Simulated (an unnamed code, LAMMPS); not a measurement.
**What do other settings change for amorphous 43Bi2O3-57BaO (mol %) (99 atoms)?**

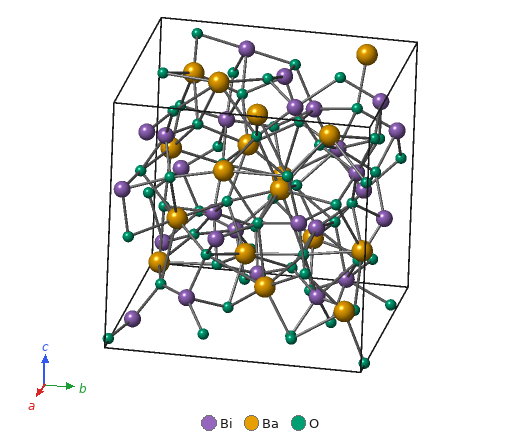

The cell (bismuth purple, barium orange, oxygen teal). Some periodic images of atoms are drawn too.

Density of this cell: 7.91 g/cm³. The cell holds 99 atoms: 26 Bi, 17 Ba and 56 O. Its edges and angles: a = 12.206 Å, b = 12.206 Å, c = 12.206 Å, α = 90.0°, β = 90.0°, γ = 90.0°. 99 atoms (26 Gd, 17 Ba, 56 O) placed at random at 7.09 g/cm³, melted at 5000 K for 10 ps at fixed volume with the Morse and Coulomb pair potential with partial charges (Pedone, Malavasi, Menziani, Cormack and Segre, J. Phys. Chem. B 110, 11780 (2006)). Quenched from 5000 K to 300 K at 50 K/ps and fixed volume, held 5 ps, then minimised at fixed cell. Then Gd was replaced by Bi and the cell scaled by 1.02 (the potential has no terms for the new elements, so the cell is a start for a DFT relaxation).

Geometry: as in the input.

Reference run: Kohn-Sham DFT, PBE, PAW (set soft_2), plane waves (unnamed code), cutoff 420 eV, Γ point, gaussian smearing of 0.05 eV.

| Quantity | Value |
| --- | --- |
| r.m.s. force component | 0.5265 eV/Å |
| pressure | 4.64 GPa |
| gap (highest filled to lowest empty level) | 1.401 eV |
| SCF cycles | 11 |
| time | 61 s on 4 threads of Arm Neoverse V1, shared host |

Variants, in no order:
A. cutoff 600 eV
B. k-mesh 2×2×2
C. support functions medium
D. functional r2SCAN (500 eV)

**Question.** Rank the variants by how far their forces lie from the reference's, least first.

A, C, B, D.

```csv
variant,"Δ force, r.m.s. (meV/Å)",share of r.m.s. force (%)
A. cutoff 600 eV,0.902,0.171
C. support functions medium,1.38,0.262
B. k-mesh 2×2×2,16.8,3.20
D. functional r2SCAN (500 eV),66.0,12.5
```

[Logs are printed without paths, hosts, clocks, repeated set-up lines and the standing remarks that a program may print on its own settings, such as how far it seeks lower states.]

[Hosts, paths, dates, database ids (printed as entryN), source tags and the programs' standing remarks are cut or masked in the printed files.]
